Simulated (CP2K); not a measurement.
System: LuBi₂ClO₄, space group P4/mmm (No. 123).

Structure:
```
Bi Lu Cl O
1.0
     3.82320    0.00000    0.00000
     0.00000    3.82320    0.00000
     0.00000    0.00000    8.85600
Bi Lu Cl O
2 1 1 4
Direct
  0.50000 0.50000 0.28070
  0.50000 0.50000 0.71930
  0.00000 0.00000 0.00000
  0.00000 0.00000 0.50000
  0.00000 0.50000 0.15200
  0.50000 0.00000 0.15200
  0.00000 0.50000 0.84800
  0.50000 0.00000 0.84800
```

How it was computed, with CP2K 2026.2: DFT in Gaussian orbitals with a plane-wave density, no spin polarisation; energies at scaled volumes of the given cell, shape and fractions fixed, counted from the fit's minimum, third-order Birch-Murnaghan fit. Level: PBE.

- k mesh: 7×7×3
- occupations: Fermi–Dirac
- smearing width: 0.05 eV
- potentials: GTH PBE with UZH DZVP basis
- density cutoff: 8163 eV
- program settings: ngrids 4, basis sets Bi DZVP-MOLOPT-PBE-GTH-q5, basis sets Lu DZVP-MOLOPT-SR-GTH-q25, basis sets Cl DZVP-MOLOPT-PBE-GTH-q7, basis sets O DZVP-MOLOPT-PBE-GTH-q6

Describe the result: the energy and pressure against volume. The volume takes the values 15.21, 15.53, 15.86, 16.18, 16.50, 16.83, 17.15 Å³/atom.

A third-order Birch–Murnaghan fit gives V0 = 17.01 Å³/atom, B0 = 113 GPa and B′ = 4.0. The energy falls from 80.90 meV/atom at volume 15.21 Å³/atom to 0.40 meV/atom at 17.15 Å³/atom. The pressure falls from 15.93 GPa at volume 15.21 Å³/atom to −0.89 GPa at 17.15 Å³/atom, and changes sign near 17.02 Å³/atom.

```json
{"volume (Å³/atom)": "15.21", "energy (meV/atom)": "80.90", "pressure (GPa)": "15.93"}
{"volume (Å³/atom)": "15.53", "energy (meV/atom)": "52.61", "pressure (GPa)": "12.37"}
{"volume (Å³/atom)": "15.86", "energy (meV/atom)": "30.95", "pressure (GPa)": "9.14"}
{"volume (Å³/atom)": "16.18", "energy (meV/atom)": "15.47", "pressure (GPa)": "6.23"}
{"volume (Å³/atom)": "16.50", "energy (meV/atom)": "5.58", "pressure (GPa)": "3.61"}
{"volume (Å³/atom)": "16.83", "energy (meV/atom)": "0.72", "pressure (GPa)": "1.24"}
{"volume (Å³/atom)": "17.15", "energy (meV/atom)": "0.40", "pressure (GPa)": "-0.89"}
```

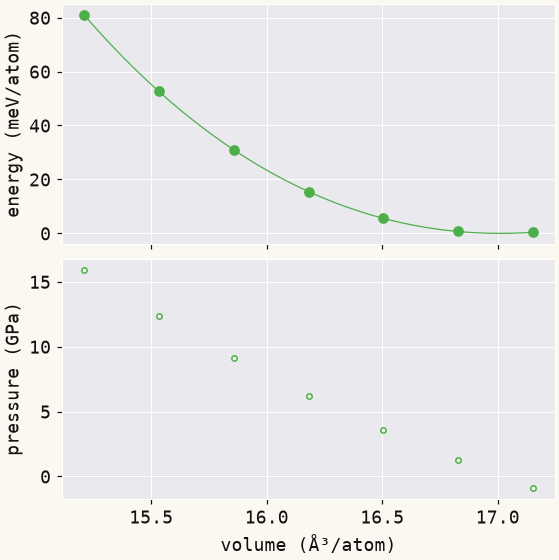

Limits of the calculation: spin-orbit coupling left out, heavy elements; shape and atomic fractions are frozen while scaling, which makes layered, chain and framework solids too stiff.

Time and hardware: the PBE equation of state behind this (8 atoms in its input) took 3.5 min of wall time on 4 threads of Intel Xeon 6975P-C (Granite Rapids). The host was shared with other jobs.
